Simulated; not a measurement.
# Formation energy and levels of the substitutional impurity P_Al in Al2O3 (R-3c)

Wanted: the transition levels of a substitutional impurity in Al2O3 (R-3c), from a cell of 80 host atoms with 1 Al taken out and 1 P put in.

Method: place-levels on PBEsol runs: charge-transition levels and formation energies with image-charge correction and potential alignment at the atomic sites; PAW set soft_1.

**What experiment says.**

“Multi-petahertz electron interference in Cr:Al2O3 solid-state material” (2018, pmc:5906618) quotes from earlier work for Al2O3, alpha (corundum) (high-purity reference sample): band gap (optical band gap of host from absorption) 8.7 eV [literature value quoted for a high-purity sample; optical absorption edge, temperature …].

Report form: the programs' logs are mostly left out.

**1. The starting structure**

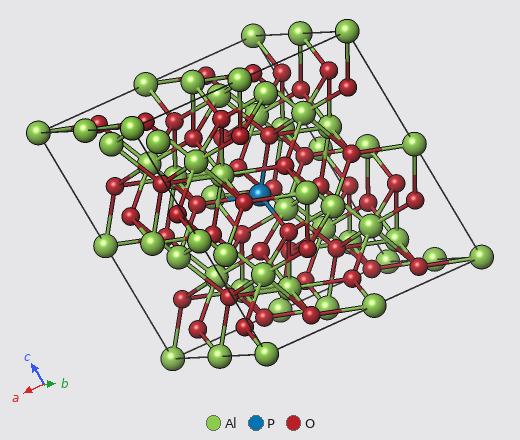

The starting structure, seen slightly off an axis (aluminium green, phosphorus blue, oxygen red). Bonds to atoms that aren't drawn are left out. Some periodic images of atoms are drawn too.

The cell holds 80 atoms: 31 Al, 1 P and 48 O. Cell: a = 10.278 Å, b = 10.278 Å, c = 10.278 Å, α = 55.3°, β = 55.3°, γ = 55.3°. It derives from Al2O3 (space group R-3c). Nearest the centre at fractional (0.426, 0.426, 0.426): P2 at 0.00 Å, O49 at 1.86 Å, O20 at 1.86 Å, O26 at 1.86 Å, O47 at 1.97 Å, O25 at 1.97 Å, O18 at 1.97 Å, Al1 at 2.66 Å.

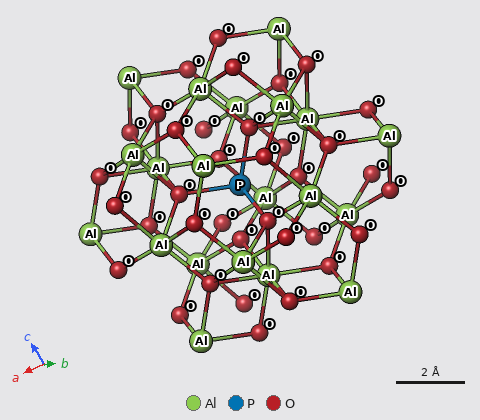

The atoms within 5 Å of the centre.

Screening for the image-charge correction: ε∞ = (3.29, 3.29, 3.26), ε0 = (9.66, 9.66, 11.75), from a response run on this crystal (DFPT, PBEsol) at that run's own cell.

The cell's shortest repeat is 9.5 Å.

**2. The runs of each charge state**

Levels follow from differences of total energies between charge states, each relaxed by itself.

Each atom starts 0.05 Å or so off its site in a random direction: a symmetric start keeps its symmetry, and would miss off-centre moves and Jahn–Teller distortions. Forces are taken at one point at (¼, ¼, ¼). The cell holds 1 electron more than the neutral one, with a uniform background that keeps it neutral on the whole. The electron count is odd, so at least one spin is unpaired; this run locks the moment at 1 μB.

The sampling was tested on the host first: at the k-points planned (1x1x1 shifted 0.25 0.25 0.25) its energy lies 0.004 eV an atom from the dense-mesh value, under the bound of 0.02 eV set for this test; that bounds the host's error, not the defect's.

One state's input; the others differ in charge, spin, start and seed, and in occupations where the table says so.

Contents of qm1_M1.relax/input.yaml:

```yaml
crystal:
  lattice:
    - [2.38665266, 1.37793456, 4.33762254]
    - [-2.38665266, 1.37793456, 4.33762254]
    - [0.0, -2.75586912, 4.33762254]
  atoms:
    - { symbol: Al, position: [0.6479532, 0.6479532, 0.6479532] }
    - { symbol: Al, position: [0.8520468, 0.8520468, 0.8520468] }
    - { symbol: Al, position: [0.1479532, 0.1479532, 0.1479532] }
    - { symbol: Al, position: [0.3520468, 0.3520468, 0.3520468] }
    - { symbol: O, position: [0.44416831, 0.05583169, 0.75] }
    - { symbol: O, position: [0.94416831, 0.25, 0.55583169] }
    - { symbol: O, position: [0.05583169, 0.75, 0.44416831] }
    - { symbol: O, position: [0.75, 0.44416831, 0.05583169] }
    - { symbol: O, position: [0.25, 0.55583169, 0.94416831] }
    - { symbol: O, position: [0.55583169, 0.94416831, 0.25] }
  supercell: [2, 2, 2]
  defects: [{ substitution: { at: 1, symbol: P } }]
total_charge: -1
basis:
  ecutwfc: 420
  xc_grid: 2
hamiltonian:
  xc: pbesol
  pseudopotentials: { kind: paw, paw: { folder: soft_1 }, xc_functional: pbe }
kpoints:
  mp_grid: { grid: [1, 1, 1], shift: [0.25, 0.25, 0.25] }
magnetization:
  spin_polarized: true
  initial_magnetization: 1
  spin_locking: { lock_magnetization: hard }
scf:
  occupations: { method: fixed }
  max_iter: 80
output:
  forces: true
  charged_corrections: { epsilon: [3.29, 3.29, 3.26], static_epsilon: [9.66, 9.66, 11.75] }
relax:
  f_tol: 0.02
  max_steps: 80
  random_displacement: { amplitude: 0.05, seed: 5970 }
checkpoint:
  write: "../qm1_M1.relax.run"
  compress: false
  write_wavefunctions: true
  write_every: 100000
```

On the command line:

```sh
$ dft run input.yaml --threads 4 --pin off --max-ram 7536MiB --backend cpu --events-out ev --progress --plain --runs-dir out
```

The relaxed structure is kept and the sampling changed to a 2×2×2 shifted mesh.

The run of this state that the levels use, under PBEsol:

Contents of qm1_M1.point/input.yaml:

```yaml
crystal:
  checkpoint: "../qm1_M1.relax.run"
  host: checkpoint
total_charge: -1
basis:
  ecutwfc: 420
  xc_grid: 2
hamiltonian:
  xc: pbesol
  pseudopotentials: { kind: paw, paw: { folder: soft_1 }, xc_functional: pbe }
kpoints:
  mp_grid: { grid: [2, 2, 2], shift: [0.5, 0.5, 0.5] }
magnetization:
  spin_polarized: true
  initial_magnetization: 1
  spin_locking: { lock_magnetization: hard }
scf:
  occupations: { method: fermi_dirac, width: 0.01 }
  max_iter: 80
output:
  forces: true
  eigenvalues: true
  charged_corrections:
    epsilon: [3.29, 3.29, 3.26]
    static_epsilon: [9.66, 9.66, 11.75]
    defect_position: [0.426023, 0.426023, 0.426023]
  eigenstates: { localisation: true }
  populations: true
  efg: {}
checkpoint:
  read: "../qm1_M1.relax.run"
  write: "../qm1_M1.point.run"
  compress: false
  write_wavefunctions: false
  write_every: 100000
```

Relaxations under PBEsol at one point at (¼, ¼, ¼); times on 4 threads of Arm Neoverse V1, shared host:

| charge | moment (μB) | occupations | outcome | steps | largest displacement against the far atoms (Å) | time |
| --- | --- | --- | --- | --- | --- | --- |
| −1 | 1 | fixed | converged | 10 | 0.64 | 2.8 min |
| 0 | 0 | fixed | converged | 10 | 0.26 | 81 s |
| +1 | 1 | fixed | converged | 13 | 0.16 | 3.2 min |
| +2 | 0 | fixed | converged | 6 | 0.22 | 51 s |

Single points under PBEsol at a 2×2×2 shifted mesh; times on 4 threads of Arm Neoverse V1, shared host:

| charge | moment (μB) | occupations | outcome | time |
| --- | --- | --- | --- | --- |
| −1 | 1 | fermi-dirac | converged | 2.2 min |
| 0 | 0 | fermi-dirac | converged | 69 s |
| +1 | 1 | fermi-dirac | converged | 77 s |
| +2 | 0 | fermi-dirac | converged | 36 s |

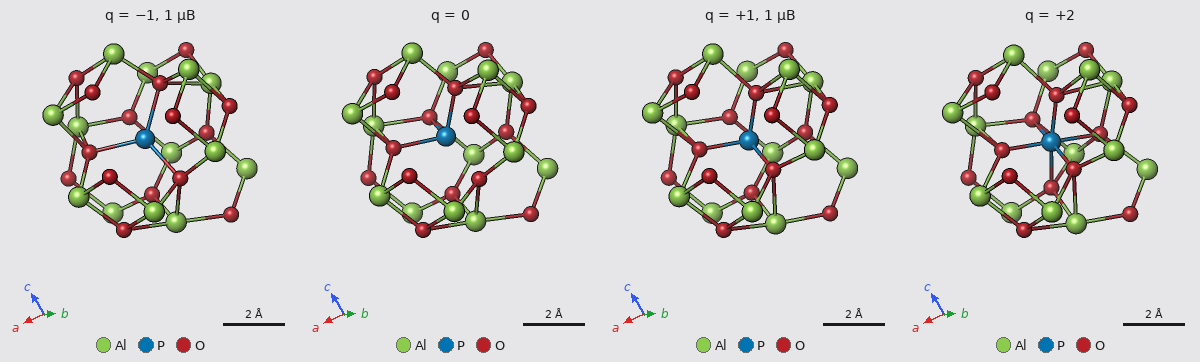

The structures near the centre after relaxation with PBEsol, by charge.

Distances (Å) from P2 to the nearest atoms after relaxation with PBEsol:

```csv
charge,moment (μB),1.,2.,3.,4.,5.,6.
−1,1,O 1.90,O 1.90,O 1.91,O 2.60,O 2.60,O 2.60
0,0,O 1.74,O 1.80,O 1.87,O 2.26,O 2.27,O 2.29
+1,1,O 1.67,O 1.67,O 1.67,O 2.18,O 2.18,O 2.18
+2,0,O 1.69,O 1.69,O 1.69,O 1.81,O 1.81,O 1.81
```

**3. Placing the levels, PBEsol**

A charged cell interacts with its images and the background, and its potential has another zero than the host's. place-levels removes the first by a point-charge model, screened by the static dielectric constant since the ions have relaxed around the charge, and the second by comparing potentials at atoms far from the defect.

The host is a run of the defect-free crystal in the same cutoffs, grids and k-points, so that basis and sampling errors cancel in part in the differences. The host is run in a cell of 10 atoms on a matching mesh. Its band edges are searched through the zone by a band path, so the gap is smaller than, or equal to, that on the mesh. Chemical potentials are energies per atom of Al (fcc) and P (black phosphorus), run with the same functional and cutoff.

Contents of levels.point.yaml:

```yaml
host:
  run: host.point.run
states: [qm1_M1.point.run, q0.point.run, qp1_M1.point.run, qp2.point.run]
geometry_from:
  qm1_M1.point.run: qm1_M1.relax.run
  q0.point.run: q0.relax.run
  qp1_M1.point.run: qp1_M1.relax.run
  qp2.point.run: qp2.relax.run
  host.point.run: host.relax.run
chemical_potentials:
  Al:
    energy: -524.554572
    dataset: <sha256 of the dataset>
  P:
    energy: -740.035429
    dataset: "<sha256 of the dataset>"
epsilon: [3.29, 3.29, 3.26]
static_epsilon: [9.66, 9.66, 11.75]
vertical:
  - { from: qm1_M1.point.run, to: qm1_M1.point_neutral.run }
  - { from: qp1_M1.point.run, to: qp1_M1.point_neutral.run }
  - { from: qp2.point.run, to: qp2.point_neutral.run }
```

On the command line:

```sh
$ dft place-levels levels.point.yaml -- --threads 4 --pin off --max-ram 7536MiB
```

Elapsed: 0.52 s, on 4 threads of Arm Neoverse V1, shared host.

Levels between the charges placed, in eV above the valence top:

```
        gap (eV)  (+2/+1)  (+1/0)  (0/−1)
PBEsol      6.04     3.79    3.17    4.98
```

Corrections by state:

```
charge  moment (μB)  image terms and alignment (eV)  band filling (eV)                                ε used  over the lowest of its charge, as the program ranks them, band filling apart (eV)
    +2          0.0                           0.973                  -  principal values (9.66, 9.66, 11.75)                                                                              0.000
    +1          1.0                           0.263                  -  principal values (9.66, 9.66, 11.75)                                                                              0.000
     0          0.0                           0.000                  -                                     -                                                                              0.000
    −1          1.0                           0.183                  -  principal values (9.66, 9.66, 11.75)                                                                              0.000
```

The charged structures listed were also run neutral, and place-levels reads from each pair, by the potential or the spins, how wide the charge is by which they differ; that can be the carrier of either run.

```
charge  rms radius (Å)  spread where it is widest against the cell (Å)  wide from (Å)  reading
    +2             3.3                                            1.93           1.36     wide
    +1             2.0                                            1.14           1.36   narrow
    −1             1.6                                            0.93           1.36   narrow
```

The neutral runs of these pairs need not share the spin of the lowest neutral state, and very wide values only mean spread over the cell.

From the program's caveats on the states, each cut to its opening words:

- charge +2: it parts from the run at its places by a charge that spreads by about 1.9 Å along one vector (1.4 Å or more is wide), by its potential at epsilon [3.29, 3.29, [...]
- charge +2: its displacements don't fall off away from the defect: farther atoms stand 0.015 Å off the host's places
- charge +1 (1 μB): the far atoms show a dipole or second moment of the defect's charge, for which the correction takes or leaves out 0.111 eV: further moments aren't read, and [...]
- charge 0: its displacements don't fall off away from the defect: farther atoms stand 0.016 Å off the host's places
- charge −1 (1 μB): its alignment with the host at atomic sites is doubtful: the mean over the far sites moves by -0.0693 eV from their farther parts to their nearer, more than [...]
- charge −1 (1 μB): its displacements don't fall off away from the defect: farther atoms stand 0.013 Å off the host's places

The host's formation energy from the elements is -3.093 eV per atom; it sets how far the chemical potentials can move.

Limit set by the element alone; other compounds of these elements are not counted. Chemical potentials from the elements' reference states: Al 0.00 eV, O -5.15 eV, P 0.00 eV. Formation energy by charge state (Al-rich; gap 6.04 eV):

| charge | at valence top (eV) | at conduction bottom (eV) | correction included (eV) |
| --- | --- | --- | --- |
| +2 | 0.02 | 12.10 | 0.97 |
| +1 | 3.82 | 9.86 | 0.26 |
| 0 | 6.99 | 6.99 | 0.00 |
| −1 | 11.97 | 5.93 | 0.18 |

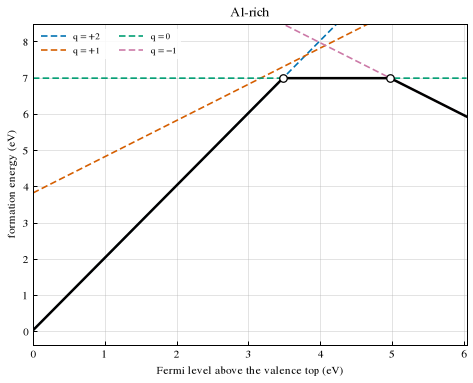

Formation energy against Fermi level; the thick line follows the lowest charge state and circles mark the transition levels.

Limit set by the element alone; other compounds of these elements are not counted. Chemical potentials from the elements' reference states: O 0.00 eV, Al -7.73 eV, P 0.00 eV. Formation energy by charge state (O-rich; gap 6.04 eV):

```
charge  at valence top (eV)  at conduction bottom (eV)  correction included (eV)
    +2                -7.71                       4.37                      0.97
    +1                -3.91                       2.12                      0.26
     0                -0.74                      -0.74                      0.00
    −1                 4.23                      -1.81                      0.18
```

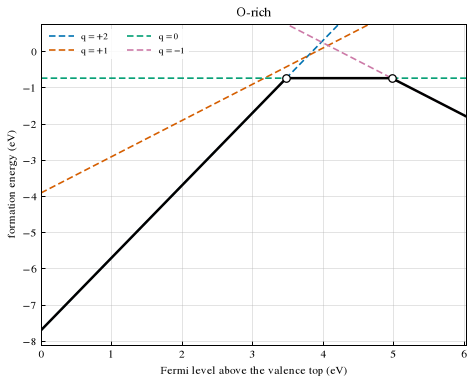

Formation energy against Fermi level; the thick line follows the lowest charge state and circles mark the transition levels.

Charge transition levels, in eV, zero at the valence-band top of the host:

|  | conduction bottom | valence top |
| --- | --- | --- |
| P_Al | 6.04 | 0.00 |

|  | level | energy (eV) |
| --- | --- | --- |
| P_Al | (+2/0) | 3.48 |
| P_Al | (0/−1) | 4.98 |

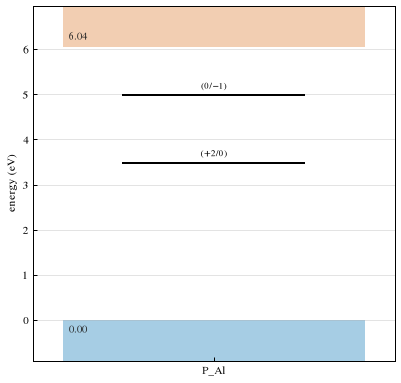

Charge transition levels. Shaded: valence and conduction bands.

**4. Effect of the sampling**

The relaxations' own energies give the levels at their sampling, for comparison.

Contents of levels.relax_mesh.yaml:

```yaml
host:
  run: host.relax.run
states: [qm1_M1.relax.run, q0.relax.run, qp1_M1.relax.run, qp2.relax.run]
chemical_potentials:
  Al:
    energy: -524.554572
    dataset: <sha256 of the dataset>
  P:
    energy: -740.035429
    dataset: "<sha256 of the dataset>"
```

On the command line:

```sh
$ dft place-levels levels.relax_mesh.yaml -- --threads 4 --pin off --max-ram 7536MiB
```

Elapsed: 0.16 s, on 4 threads.

Levels between neighbouring charges, in eV above the valence top:

```csv
,gap (eV),(+2/+1),(+1/0),(0/−1)
"one point at (¼, ¼, ¼)",6.04,3.76,3.12,4.92
a 2×2×2 shifted mesh,6.04,3.79,3.17,4.98
```

Going from one point at (¼, ¼, ¼) to a 2×2×2 shifted mesh moves the levels that carry no band-filling term by up to 0.06 eV and formation energies against the elements by up to 0.12 eV.

**5. Results**

| Property | Result |
| --- | --- |
| gap of the host | 6.04 eV (PBEsol) |
| level (plus 2/plus 1) | 3.79 eV above the valence top, not a change between lowest states |
| level (plus 1/0) | 3.17 eV above the valence top, not a change between lowest states |
| level (0/minus 1) | 4.98 eV above the valence top |
| level (plus 2/0) | 3.48 eV above the valence top |
| lowest of the charges placed, just above the valence top (0.02 eV) | +2 |
| lowest of the charges placed, just below the conduction bottom (0.02 eV) | −1 |
| lowest formation energy at mid-gap of the charges run, Al-rich | 6.06 eV |
| lowest formation energy at mid-gap of the charges run, O-rich | -1.67 eV |

Of the charges placed (−1, 0, +1 and +2), the lowest changes at 3.48 eV (+2/0) and 4.98 eV (0/−1) above the valence top, in a gap of 6.04 eV. (+2/0) passes over charge +1, which lies 0.31 eV above the two there; a lower structure or spin state of it, if missed, would change that. Charges above +2 and below −1 were not placed, so these runs say nothing of levels that involve them. States placed: +2 at 0 μB; +1 at 1 μB; 0 at 0 μB; −1 at 1 μB. Other spin states or structures, where not listed, weren't placed. P is taken at its element; compounds, which aren't counted here, bound the chemical potentials and would shift these formation energies. The lowest formation energy (O-rich) is negative across the gap, so the defect would form by itself: these chemical potentials lie beyond what competing compounds allow, or the host is unstable against it. Going from one point at (¼, ¼, ¼) to a 2×2×2 shifted mesh moves the levels that carry no band-filling term by up to 0.06 eV and formation energies against the elements by up to 0.12 eV. The program doubts the alignment of potentials for at least one state, a sign that the cell is small. Keep in mind: PBEsol makes the gap too small and tends to spread out bound carriers; where a gas molecule sets a chemical potential or the host's formation energy, its binding is uncorrected.

Comparison with the measured values:

| quantity | measured | PBEsol |
| --- | --- | --- |
| band gap (least gap of the host; the measured gap is an optical one, which needn't be the least gap) (eV) | 8.7 | 6.04 (-2.66 eV) |

Measured values from pmc:5906618 (2018).

How well it matches: The band gap is off by -2.66 eV: a clear miss. Local and semilocal functionals usually give gaps below the measured ones. An optical gap can lie under the band gap by the exciton's binding. Zero-point and thermal motion shift the measured gap.

[Logs are printed without paths, hosts, clocks, repeated set-up lines and the standing remarks that a program may print on its own settings, such as how far it seeks lower states.]

[Hosts, paths, dates, database ids (printed as entryN), source tags and the programs' standing remarks are cut or masked in the printed files.]

[Where a table of states has a column of steps, it counts the stored structures, which are thinned; the runs took as many ionic steps or more.]

[A defect's name tells the site on which it was built; relaxed atoms can leave that site.]

[For some hosts the program warned that the k-mesh of the response run may be too coarse for force constants and the static dielectric constant; such warnings are not shown here.]
